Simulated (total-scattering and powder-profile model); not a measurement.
# GeAs₂: the same G(r) from short and from long data

GeAs₂ (space group Pbam, No. 55), a = 10.597 Å, b = 15.272 Å and c = 3.736 Å (computed by DFT). G(r) was computed from the structure for X-rays, with the data cut at Q = 8 and 27 Å⁻¹.

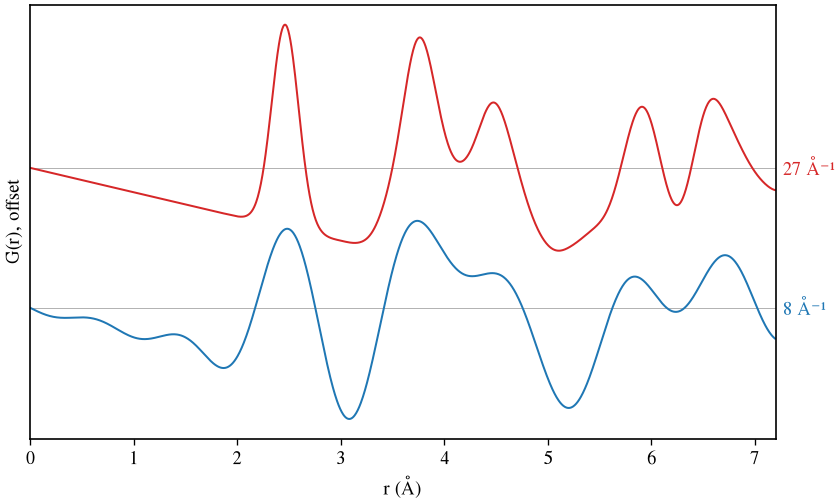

Two distances can be told apart only if they differ by about π/Q_max, which is 0.39 Å at 8 Å⁻¹ and 0.12 Å at 27 Å⁻¹. Thermal motion sets another limit: the pairs at the first distance alone give a peak about 0.30 Å wide, however far the data go. The cut also leaves ripples around every peak, with a period of about 2π/Q_max, 0.79 Å in the lowest curve. They are no distances, though they look like small peaks. The structure is taken as given: this run doesn't tell whether it is the form that the compound takes at room conditions.
